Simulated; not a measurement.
# P on the Si site in SiC: how the atoms around it move

P on the Si site in SiC, a crystal with space group P6₃mc: neutral, in a supercell of 108 atoms whose total spin moment was set to 1 μB. The atoms were relaxed with r²SCAN.

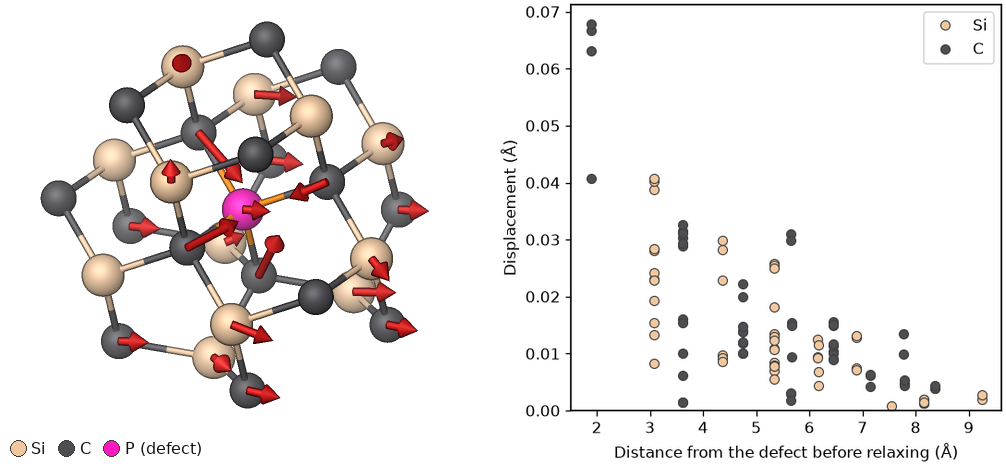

Left: the surroundings of the defect before relaxing, with arrows 22 times as long as the displacements. Right: how far each other atom moves.

The nearest neighbours of the P atom are four C. Their distance from it shrinks from 1.89 to 1.83 Å on average. The largest displacement of another atom is 0.07 Å; beyond 4.6 Å, half the shortest distance between a defect and its periodic image, no atom moves by more than 0.04 Å.

The run (relaxation of atoms, r2SCAN, spin-polarised, Si53PC54, 108 atoms, k-mesh 1×1×1, cutoff 500 eV) took 8.9 min on 4 threads of Arm Neoverse V2, shared host.
